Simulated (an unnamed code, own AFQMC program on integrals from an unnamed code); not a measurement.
# BC+ (triplet): quantum Monte Carlo beside coupled cluster, cc-pVTZ

Aim: compute BC+ (triplet) with auxiliary-field quantum Monte Carlo on the same integrals as coupled cluster, and set the energies side by side.

Program: unnamed code, Gaussian basis, and an in-house AFQMC program on its integrals; all values are calculated. Level of theory: cc-pVTZ, frozen cores. These are calculated values, not measurements.

To be run: PBE (unrestricted); r2SCAN (unrestricted); PBE0 (unrestricted); B3LYP (unrestricted); wB97M-V (unrestricted); B2PLYP (unrestricted); CCSD(T) on ROHF; CCSDT(Q) on ROHF; Phaseless AFQMC, CISD trial on ROHF; CCSD(T) on UHF; CCSDT(Q) on UHF; CCSD(T) on UHF; CCSD(T) on UHF; Phaseless AFQMC, CISD trial on UHF.

2 further runs of the same task are left out: 2 that didn't finish.

**1. The system**

The geometry is a PBE0/def2-TZVP stationary point (not a proven minimum) of the parent state, kept for this charge and spin.

2 atoms, charge 1, spin multiplicity 3.

Atoms are counted from 1 here; the program's logs count them from 0.

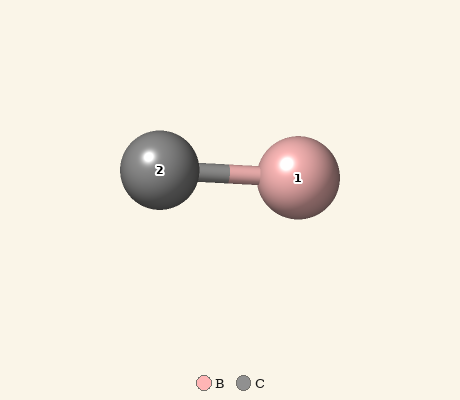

The structure; boron pink, carbon grey; atoms are numbered from 1 in the order of the file.

**2. PBE (unrestricted)**

in.yaml reads:

```yaml
crystal:
  periodic: [false, false, false]
  atoms:
    - {symbol: B, position_ang: [0.000000, 0.000000, 0.000000]}
    - {symbol: C, position_ang: [0.000000, 0.000000, 1.488912]}
basis:
  gaussian: {orbitals: cc-pVTZ}
total_charge: 1
magnetization: {spin_polarized: true, initial_magnetization: 2}
hamiltonian: {xc: {name: PBE}}
output: {orbitals: {seedname: orbitals}}
```

Launch:

```sh
$ dft run in.yaml --threads 1 --pin off --events-out ev --progress --plain --max-ram 8192MiB --backend cpu
```

The log of the run:

```text
Functional definition: PBE
  name "PBE"
  cite "Perdew, Burke & Ernzerhof, Phys. Rev. Lett. 77, 3865 (1996) doi:10.1103/PhysRevLett.77.3865"
  parent pbe
  parameter kappa = 0.804
  parameter beta = 0.06672455060314922
  exchange = pbe_x(kappa = kappa, mu = beta*pi^2/3)
  correlation = pbe_c(beta = beta)
376 factors; their error is unknown
mean field evaluation 1: about -1678.2690 eV, gradient 4.5e1 eV
mean field evaluation 2: about -1618.7301 eV, gradient 8.5e1 eV
mean field evaluation 4: about -1690.0885 eV, gradient 1.8e1 eV
mean field evaluation 8: about -1692.3594 eV, gradient 9.8e-1 eV
mean field evaluation 16: about -1692.5720 eV, gradient 6.4e-4 eV
mean field evaluation 32: about -1692.5720 eV, gradient 1.5e-3 eV
mean field evaluation 64: about -1692.3873 eV, gradient 6.5e-1 eV
mean field -1692.57195643 eV, -62.2008721322 hartree, gradient 1.7e-5 eV, S^2 2.593693; 5 other end points of the search recorded, 0 dependent functions left out
reference -1692.57198664 eV, -62.2008732424 hartree; 6, 4 occupied and 54, 56 virtual orbitals, 376 factors
Total energy: -1692.57198664 eV, -62.2008732424 hartree
```

Wall time 1.5 s (1 thread of AMD EPYC 7R13 (Zen 3), shared host); peak memory 1.6 GiB.

From the report: ⟨S²⟩ of the determinant 2.594 (pure triplet: 2.00). The determinant is far from a pure spin state, so its energy mixes those of several spin states (harmless only where they are near-degenerate, as at dissociation).

**3. r2SCAN (unrestricted)**

in.yaml, as its differences from that of step 2:

```diff
@@ -9,3 +9,2 @@
 magnetization: {spin_polarized: true, initial_magnetization: 2}
-hamiltonian: {xc: {name: PBE}}
-output: {orbitals: {seedname: orbitals}}
+hamiltonian: {xc: {name: r2SCAN}}
```

Same command.

The log of the run (excerpt; [...] marks lines left out):

```text
Functional definition: r2SCAN
  name "r2SCAN"
  cite "Furness, Kaplan, Ning, Perdew & Sun, J. Phys. Chem. Lett. 11, 8208 (2020) doi:10.1021/acs.jpclett.0c02405"
  cite "Furness, Kaplan, Ning, Perdew & Sun, J. Phys. Chem. Lett. 11, 9248 (2020) doi:10.1021/acs.jpclett.0c03077"
  parent r2scan
[...]
376 factors; their error is unknown
[...]
mean field -1694.28938703 eV, -62.2639865427 hartree, gradient 1.5e-5 eV, S^2 2.793091; 5 other end points of the search recorded, 0 dependent functions left out
reference -1694.28939838 eV, -62.2639869597 hartree; 6, 4 occupied and 54, 56 virtual orbitals, 376 factors
Total energy: -1694.28939838 eV, -62.2639869597 hartree
```

It took 4.3 s on 1 thread of AMD EPYC 7R13 (Zen 3), shared host; peak memory 1.6 GiB.

From the report: ⟨S²⟩ of the determinant 2.793 (pure triplet: 2.00). The determinant is far from a pure spin state, so its energy mixes those of several spin states (harmless only where they are near-degenerate, as at dissociation).

**4. PBE0 (unrestricted)**

in.yaml, as its differences from that of step 3:

```diff
@@ -9,2 +9,3 @@
 magnetization: {spin_polarized: true, initial_magnetization: 2}
-hamiltonian: {xc: {name: r2SCAN}}
+hamiltonian: {xc: {name: PBE0}}
+output: {orbitals: {seedname: orbitals}}
```

Launched as before.

The log of the run (excerpt; [...] marks lines left out):

```text
Functional definition: PBE0
  name "PBE0"
  cite "Adamo & Barone, J. Chem. Phys. 110, 6158 (1999) doi:10.1063/1.478522"
  cite "Perdew, Burke & Ernzerhof, Phys. Rev. Lett. 77, 3865 (1996) doi:10.1103/PhysRevLett.77.3865"
  parent pbe
[...]
385 factors; their error is unknown
[...]
mean field -1692.81338079 eV, -62.2097443138 hartree, gradient 1.3e-5 eV, S^2 2.768408; 4 other end points of the search recorded, 0 dependent functions left out
reference -1692.81340392 eV, -62.2097451639 hartree; 6, 4 occupied and 54, 56 virtual orbitals, 385 factors
Total energy: -1692.81340392 eV, -62.2097451639 hartree
```

Run time: 2.1 s. Hardware: 1 thread of AMD EPYC 7R13 (Zen 3), shared host; peak memory 1.6 GiB.

From the report: ⟨S²⟩ of the determinant 2.768 (pure triplet: 2.00). The determinant is far from a pure spin state, so its energy mixes those of several spin states (harmless only where they are near-degenerate, as at dissociation).

**5. B3LYP (unrestricted)**

in.yaml, as its differences from that of step 4:

```diff
@@ -9,3 +9,2 @@
 magnetization: {spin_polarized: true, initial_magnetization: 2}
-hamiltonian: {xc: {name: PBE0}}
-output: {orbitals: {seedname: orbitals}}
+hamiltonian: {xc: {name: B3LYP}}
```

The command is unchanged.

The log of the run (excerpt; [...] marks lines left out):

```text
Functional definition: B3LYP
  name "B3LYP"
  cite "Stephens, Devlin, Chabalowski & Frisch, J. Phys. Chem. 98, 11623 (1994) doi:10.1021/j100096a001"
  cite "Becke, Phys. Rev. A 38, 3098 (1988) doi:10.1103/PhysRevA.38.3098"
  cite "Lee, Yang & Parr, Phys. Rev. B 37, 785 (1988) doi:10.1103/PhysRevB.37.785"
  cite "Vosko, Wilk & Nusair, Can. J. Phys. 58, 1200 (1980) doi:10.1139/p80-159"
[...]
376 factors; their error is unknown
[...]
mean field -1695.12061500 eV, -62.2945336072 hartree, gradient 1.3e-5 eV, S^2 2.686474; 5 other end points of the search recorded, 0 dependent functions left out
reference -1695.12078759 eV, -62.2945399499 hartree; 6, 4 occupied and 54, 56 virtual orbitals, 376 factors
Total energy: -1695.12078759 eV, -62.2945399499 hartree
```

Wall time 2.1 s (1 thread of AMD EPYC 7R13 (Zen 3), shared host); peak memory 1.6 GiB.

From the report: ⟨S²⟩ of the determinant 2.686 (pure triplet: 2.00). The determinant is far from a pure spin state, so its energy mixes those of several spin states (harmless only where they are near-degenerate, as at dissociation).

**6. wB97M-V (unrestricted)**

in.yaml, as its differences from that of step 5:

```diff
@@ -9,2 +9,3 @@
 magnetization: {spin_polarized: true, initial_magnetization: 2}
-hamiltonian: {xc: {name: B3LYP}}
+hamiltonian: {xc: {name: wB97M-V}}
+output: {orbitals: {seedname: orbitals}}
```

The command is unchanged.

The log of the run (excerpt; [...] marks lines left out):

```text
Functional definition: wB97M-V
  name "wB97M-V"
  cite "Mardirossian & Head-Gordon, J. Chem. Phys. 144, 214110 (2016) doi:10.1063/1.4952647"
  cite "Becke, J. Chem. Phys. 107, 8554 (1997) doi:10.1063/1.475007"
  cite "Vydrov & Van Voorhis, J. Chem. Phys. 133, 244103 (2010) doi:10.1063/1.3521275"
  # Of w^i u^j: cxij and so on, Table III.
[...]
  gx(w, u) = 1 - cx + cx01*u + cx10*w
  gss(w, u) = css00 + css04*u^4 + css10*w + css20*w^2 + css43*w^4*u^3
  gos(w, u) = cos00 + cos10*w + (cos20 + cos21*u)*w^2 + (cos60 + cos61*u)*w^6
[...]
      + integral(e_c_pw_mod_opposite_spin*gos(b97_w_opposite, b97_u_opposite)) + vv10(b, c)
376 factors; their error is unknown
78 factors; integrals over basis functions are off by at most 1.0e-4 eV
[...]
mean field -1694.42956123 eV, -62.2691378495 hartree, gradient 1.9e-5 eV, S^2 2.697091; 2 other end points of the search recorded, 0 dependent functions left out
reference -1694.42959283 eV, -62.2691390108 hartree; 6, 4 occupied and 54, 56 virtual orbitals, 376 factors
Total energy: -1694.42959283 eV, -62.2691390108 hartree
```

Wall time 3.1 s (1 thread of AMD EPYC 7R13 (Zen 3), shared host); peak memory 1.6 GiB.

From the report: ⟨S²⟩ of the determinant 2.697 (pure triplet: 2.00). The determinant is far from a pure spin state, so its energy mixes those of several spin states (harmless only where they are near-degenerate, as at dissociation).

**7. B2PLYP (unrestricted)**

in.yaml, as its differences from that of step 6:

```diff
@@ -9,3 +9,3 @@
 magnetization: {spin_polarized: true, initial_magnetization: 2}
-hamiltonian: {xc: {name: wB97M-V}}
-output: {orbitals: {seedname: orbitals}}
+hamiltonian: {xc: {name: B2PLYP}}
+correlation: {electrons: outside_noble_gas}
```

The command is unchanged.

The log of the run (excerpt; [...] marks lines left out):

```text
Functional definition: B2PLYP
  name "B2PLYP"
  cite "Grimme, J. Chem. Phys. 124, 034108 (2006) doi:10.1063/1.2148954"
  cite "Becke, Phys. Rev. A 38, 3098 (1988) doi:10.1103/PhysRevA.38.3098"
  cite "Lee, Yang & Parr, Phys. Rev. B 37, 785 (1988) doi:10.1103/PhysRevB.37.785"
[...]
361 factors; integrals over basis functions are off by at most 1.0e-3 eV
[...]
mean field -1692.45907146 eV, -62.1967236863 hartree, gradient 9.6e-7 eV, S^2 2.848664; 5 other end points of the search recorded, 0 dependent functions left out
2 core orbitals not correlated: weight in the atoms' cores, before any rotation towards them, 1.000 or more for the frozen orbitals, at most 0.000 for the correlated occupied ones
reference -1692.45918169 eV, -62.1967277371 hartree; 4, 2 occupied and 54, 56 virtual orbitals, 361 factors
second order -3.74607491 eV of doubles, -0.00000000 eV of singles
Total energy: -1693.47062192 eV, -62.2338974798 hartree
```

Run time: 2.3 s. Hardware: 1 thread of AMD EPYC 7R13 (Zen 3), shared host; peak memory 1.6 GiB.

From the report: ⟨S²⟩ of the determinant 2.849 (pure triplet: 2.00). The determinant is far from a pure spin state, so its energy mixes those of several spin states (harmless only where they are near-degenerate, as at dissociation).

**8. CCSD(T) on ROHF**

in.yaml reads:

```yaml
crystal:
  periodic: [false, false, false]
  atoms:
    - {symbol: B, position_ang: [0.000000, 0.000000, 0.000000]}
    - {symbol: C, position_ang: [0.000000, 0.000000, 1.488912]}
basis:
  gaussian: {orbitals: cc-pVTZ}
total_charge: 1
magnetization: {spin_polarized: false, initial_magnetization: 2}
correlation: {method: ccsd_t, electrons: outside_noble_gas, hamiltonian_folder: ham}
```

Launch:

```sh
$ dft run in.yaml --threads 1 --pin off --events-out ev --progress --plain --max-ram 24576MiB --backend cuda --devices 0, --max-vram 18GiB
```

The log of the run (excerpt; [...] marks lines left out):

```text
Functional definition: HF
  name "HF"
  cite "Fock, Z. Phys. 61, 126 (1930) doi:10.1007/BF01340294"
  parent pbe
[...]
361 factors; integrals over basis functions are off by at most 1.0e-3 eV
[...]
mean field -1685.81295312 eV, -61.9524833423 hartree, gradient 1.8e-6 eV, S^2 2.000000; 16 other end points of the search recorded, 0 dependent functions left out
[...]
determinant -1685.81295312 eV, -61.9524833423 hartree, with singles and doubles -1690.06643370 eV, -62.1087958703 hartree
determinant -1684.79329688 eV, -61.9150116663 hartree, with singles and doubles -1690.75828440 eV, -62.1342209145 hartree
determinant -1684.41751020 eV, -61.9012017607 hartree, with singles and doubles -1688.59533841 eV, -62.0547341154 hartree
determinant -1682.90565271 eV, -61.8456420226 hartree, with singles and doubles -1688.20689093 eV, -62.0404589339 hartree
determinant -1680.52287095 eV, -61.7580764080 hartree, with singles and doubles -1685.24959172 eV, -61.9317801926 hartree
determinant -1685.81295312 eV, -61.9524833423 hartree, with singles and doubles -1690.03429297 eV, -62.1076147203 hartree
determinant -1684.79329688 eV, -61.9150116663 hartree, with singles and doubles -1690.63139635 eV, -62.1295578648 hartree
determinant -1684.79329688 eV, -61.9150116663 hartree, with singles and doubles -1690.70738111 eV, -62.1323502531 hartree
unrestricted determinant -1687.43255682 eV, -62.0120026803 hartree, S^2 2.9367
2 core orbitals not correlated: weight in the atoms' cores, before any rotation towards them, 1.000 or more for the frozen orbitals, at most 0.000 for the correlated occupied ones
reference -1684.79329688 eV, -61.9150116663 hartree; 4, 2 occupied and 54, 56 virtual orbitals, 361 factors
second order -4.96757827 eV of doubles, -0.06798185 eV of singles
cycle   1  -5.91408567 eV  change   -1.4e-6 eV  update   2.9e-6
perturbative correction -0.49301355 eV, -0.0181179139 hartree
WARN: these amplitudes may be one of several solutions (largest doubles amplitude 0.28, level shift 0.40 eV)
Total energy: -1691.20039610 eV, -62.1504682197 hartree
```

Run time: 19 s. Hardware: 1 × NVIDIA H100 80GB HBM3 with 1 thread of AMD EPYC 7R13 (Zen 3), shared host; peak host memory 1.6 GiB.

From the report: correlation -6.4071 eV; T1 0.111; largest double amplitude 0.28. The report flags that the cluster equations may have other roots.

This run also writes the integrals to the folder ham.

**9. CCSDT(Q) on ROHF**

in.yaml, as its differences from that of step 8:

```diff
@@ -9,2 +9,2 @@
 magnetization: {spin_polarized: false, initial_magnetization: 2}
-correlation: {method: ccsd_t, electrons: outside_noble_gas, hamiltonian_folder: ham}
+correlation: {method: ccsdt_q, electrons: outside_noble_gas}
```

Same command.

The log of the run (excerpt; [...] marks lines left out):

```text
Functional definition: HF
  name "HF"
  cite "Fock, Z. Phys. 61, 126 (1930) doi:10.1007/BF01340294"
  parent pbe
[...]
706 factors; integrals over basis functions are off by at most 1.9e-7 eV
[...]
mean field -1685.81296025 eV, -61.9524836041 hartree, gradient 2.6e-6 eV, S^2 2.000000; 15 other end points of the search recorded, 0 dependent functions left out
[...]
determinant -1685.81296025 eV, -61.9524836041 hartree, with singles and doubles -1690.06645220 eV, -62.1087965501 hartree
determinant -1684.79330444 eV, -61.9150119443 hartree, with singles and doubles -1690.75830400 eV, -62.1342216349 hartree
determinant -1684.41751729 eV, -61.9012020213 hartree, with singles and doubles -1688.59535032 eV, -62.0547345531 hartree
determinant -1682.90566090 eV, -61.8456423237 hartree, with singles and doubles -1688.20690050 eV, -62.0404592856 hartree
[...]
determinant -1684.79330444 eV, -61.9150119443 hartree, with singles and doubles -1690.63140561 eV, -62.1295582049 hartree
determinant -1684.79330444 eV, -61.9150119443 hartree, with singles and doubles -1690.70739142 eV, -62.1323506321 hartree
unrestricted determinant -1687.43256783 eV, -62.0120030850 hartree, S^2 2.9367
2 core orbitals not correlated: weight in the atoms' cores, before any rotation towards them, 1.000 or more for the frozen orbitals, at most 0.000 for the correlated occupied ones
reference -1684.79330444 eV, -61.9150119443 hartree; 4, 2 occupied and 54, 56 virtual orbitals, 706 factors
second order -4.96759103 eV of doubles, -0.06798187 eV of singles
cycle   1  -5.91409482 eV  change   -7.8e-6 eV  update   7.9e-2
[...]
cycle  32  -6.41426432 eV  change   -3.3e-7 eV  update   1.5e-7
perturbative correction -0.04947308 eV, -0.0018181020 hartree
WARN: these amplitudes may be one of several solutions (largest doubles amplitude 0.36, level shift 0.40 eV)
Total energy: -1691.25704184 eV, -62.1525499123 hartree
```

It took 19 s on 1 × NVIDIA H100 80GB HBM3 with 1 thread of AMD EPYC 7R13 (Zen 3), shared host; peak host memory 1.6 GiB.

From the report: correlation -6.4637 eV; T1 0.078; largest double amplitude 0.36. The report flags that the cluster equations may have other roots.

**10. Phaseless AFQMC, CISD trial on ROHF**

It reads the integrals that the CCSD(T) run on this determinant wrote.

Launch:

```sh
$ afqmc ham --method phaseless --trial cisd --walkers 3200 --populations 20 --least-time 60 --time-step 0.005 --steps-per-block 50 --equilibration-blocks 28 --max-blocks 4000 --target-error 0.00015 --factor-cut 1e-05 --start spin_pure --seed 5807 --release-times 0.24,0.51,0.99,1.62,2.4 --release-step 0.03 --release-every 3 --taylor-order 6
```

The log of the run:

```text
orbitals 58  electrons 4 2  factors 361 of 361
reference energy -61.91501167 Eh
CCSD correlation -0.21733860 Eh in 19 cycles, weight of the determinant in the CISD state 0.7270
energy of the start -62.132354 Eh
 block  time / (1/Eh)  mean weight  energy / Eh
     1     0.250  0.9997  -62.132150
     2     0.500  0.9994  -62.134788
     3     0.750  1.0001  -62.137596
     4     1.000  1.0000  -62.139564
     5     1.250  0.9998  -62.141483
     6     1.500  1.0000  -62.143202
     7     1.750  0.9999  -62.144301
     8     2.000  1.0001  -62.145116
     9     2.250  0.9999  -62.146832
    10     2.500  1.0000  -62.146339
    13     3.250  0.9999  -62.148759
    17     4.250  1.0000  -62.147039
    21     5.250  1.0002  -62.146455
    25     6.250  0.9996  -62.147430
    29     7.250  1.0002  -62.146097
    33     8.250  1.0002  -62.147597
    37     9.250  1.0000  -62.147993
    41    10.250  1.0003  -62.147954
    45    11.250  1.0001  -62.147888
    49    12.250  1.0002  -62.150265
    53    13.250  0.9998  -62.146142
    57    14.250  1.0004  -62.147174
    61    15.250  0.9998  -62.148340
    65    16.250  1.0000  -62.146598
    69    17.250  1.0002  -62.146652
    73    18.250  0.9998  -62.146902
    77    19.250  1.0002  -62.147431
    81    20.250  0.9996  -62.148176
    85    21.250  0.9998  -62.146107
    89    22.250  1.0003  -62.147078
    93    23.250  1.0001  -62.146509
    97    24.250  1.0001  -62.146282
   101    25.250  1.0000  -62.147630
   105    26.250  1.0000  -62.145947
   109    27.250  0.9999  -62.147722
   113    28.250  1.0000  -62.143584
   117    29.250  1.0001  -62.145953
   121    30.250  0.9996  -62.147616
   125    31.250  0.9998  -62.147169
   129    32.250  0.9992  -62.146722
   133    33.250  1.0004  -62.146253
   137    34.250  0.9997  -62.145159
   141    35.250  0.9997  -62.145553
   145    36.250  0.9998  -62.146031
   149    37.250  1.0001  -62.146976
   153    38.250  1.0000  -62.147885
   157    39.250  1.0005  -62.146478
   161    40.250  1.0005  -62.144256
   165    41.250  1.0002  -62.147912
   169    42.250  1.0000  -62.147117
   173    43.250  1.0003  -62.153457
   177    44.250  1.0000  -62.144666
   181    45.250  1.0000  -62.146017
   185    46.250  1.0000  -62.151757
   189    47.250  1.0003  -62.147370
   193    48.250  0.9996  -62.145484
error from the spread of 20 populations
released: time / (1/Eh)  energy / Eh  error  mean overlap
  0.24  -62.147797  0.000222  0.9990
  0.51  -62.148476  0.000165  0.9976
  0.99  -62.149531  0.000318  0.9973
  1.62  -62.150992  0.000910  0.9939
  2.40  -62.156429  0.006410  0.9918
energy -62.146853 +/- 0.000150 Eh
```

Energy -1691.1020 ± 0.0041 eV. Caveats: constraint bias not in the error; other roots.

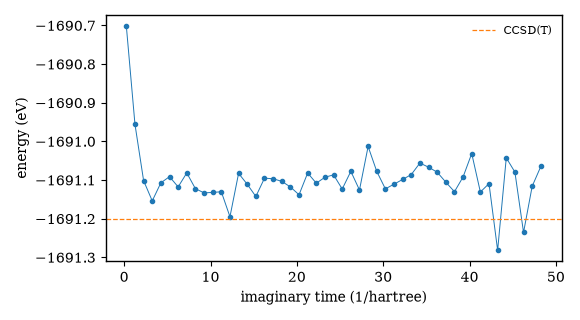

Block energies along the walk.

**11. CCSD(T) on UHF**

in.yaml reads:

```yaml
crystal:
  periodic: [false, false, false]
  atoms:
    - {symbol: B, position_ang: [0.000000, 0.000000, 0.000000]}
    - {symbol: C, position_ang: [0.000000, 0.000000, 1.488912]}
basis:
  gaussian: {orbitals: cc-pVTZ}
total_charge: 1
magnetization: {spin_polarized: true, initial_magnetization: 2}
correlation: {method: ccsd_t, electrons: outside_noble_gas, hamiltonian_folder: ham}
```

Launch:

```sh
$ dft run in.yaml --threads 1 --pin off --events-out ev --progress --plain --max-ram 24576MiB --backend cuda --devices 0, --max-vram 18GiB
```

The log of the run (excerpt; [...] marks lines left out):

```text
Functional definition: HF
  name "HF"
  cite "Fock, Z. Phys. 61, 126 (1930) doi:10.1007/BF01340294"
  parent pbe
[...]
361 factors; integrals over basis functions are off by at most 1.0e-3 eV
[...]
mean field -1687.43255682 eV, -62.0120026803 hartree, gradient 2.0e-6 eV, S^2 2.936746; 11 other end points of the search recorded, 0 dependent functions left out
determinant -1687.43255682 eV, -62.0120026803 hartree, with singles and doubles -1690.84328942 eV, -62.1373447914 hartree
determinant -1686.62857938 eV, -61.9824570544 hartree, with singles and doubles -1690.32105045 eV, -62.1181528634 hartree
determinant -1686.33044088 eV, -61.9715006664 hartree, with singles and doubles -1690.47689864 eV, -62.1238801787 hartree
determinant -1685.89003789 eV, -61.9553161553 hartree, with singles and doubles -1690.08171096 eV, -62.1093572992 hartree
[...]
determinant -1686.62857938 eV, -61.9824570544 hartree, with singles and doubles -1690.42215580 eV, -62.1218684165 hartree
determinant -1686.33044088 eV, -61.9715006664 hartree, with singles and doubles -1690.53126249 eV, -62.1258780131 hartree
determinant -1684.89399317 eV, -61.9187121868 hartree, with singles and doubles -1690.74657982 eV, -62.1337907794 hartree
2 core orbitals not correlated: weight in the atoms' cores, before any rotation towards them, 1.000 or more for the frozen orbitals, at most 0.000 for the correlated occupied ones
reference -1687.43255682 eV, -62.0120026803 hartree; 4, 2 occupied and 54, 56 virtual orbitals, 361 factors
second order -2.66943842 eV of doubles, -0.00000000 eV of singles
cycle   1  -3.45159546 eV  change   -2.8e-8 eV  update   2.9e-6
perturbative correction -0.20456420 eV, -0.0075175958 hartree
WARN: the results are in doubt because among natural orbitals full CI differs from the method by -0.084 eV
Total energy: -1691.08871649 eV, -62.1463640698 hartree
In doubt: among natural orbitals full CI differs from the method by -0.084 eV
```

Wall time 22 s (1 × NVIDIA H100 80GB HBM3 with 1 thread of AMD EPYC 7R13 (Zen 3), shared host); peak host memory 1.6 GiB.

From the report: ⟨S²⟩ of the determinant 2.937 (pure triplet: 2.00); correlation -3.6562 eV; T1 0.068; largest double amplitude 0.12. The determinant is far from a pure spin state, so its energy mixes those of several spin states (harmless only where they are near-degenerate, as at dissociation). The program marks this result as in doubt; its last lines say why.

This run also writes the integrals to the folder ham.

(Part 1 of 2 ends here.)
